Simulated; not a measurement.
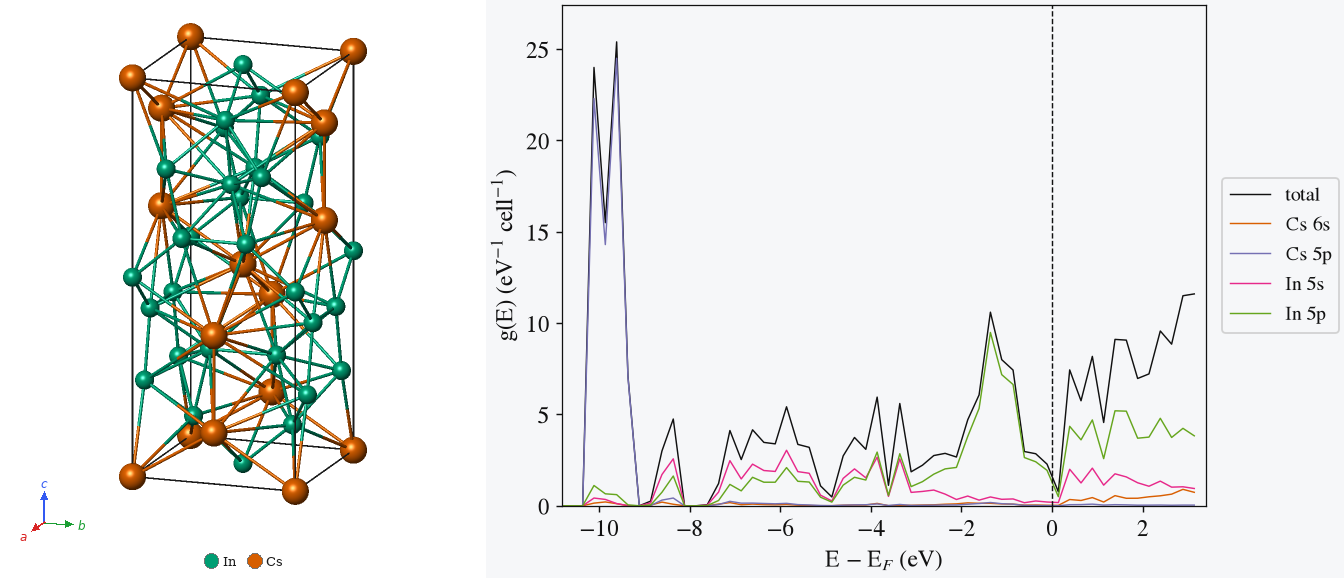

Density of states, beside the structure. Energies are counted from the Fermi level, put mid-gap where there is a gap. The partial curves are projected on Löwdin-orthogonalised atomic shells.

Calculation on CsIn3, space group I-4m2 (No. 119), 12 atoms in the cell, a database entry, rescaled; a = 7.02 Å, b = 7.02 Å, c = 9.73 Å, α = 68.86°, β = 68.86°, γ = 90.00°.

DFT with PBEsol, PAW plane waves, no spin polarisation, 5×5×5 k mesh, 420 eV cutoff.

Where is the tallest peak in the window, and which states make it?

The tallest peak in the window is at −9.6 eV; by projected weight it is Cs 5p almost alone.

The run behind this (12 atoms in its input) took 2.7 min (wall time) on one thread (processor not recorded). The program was a development build.
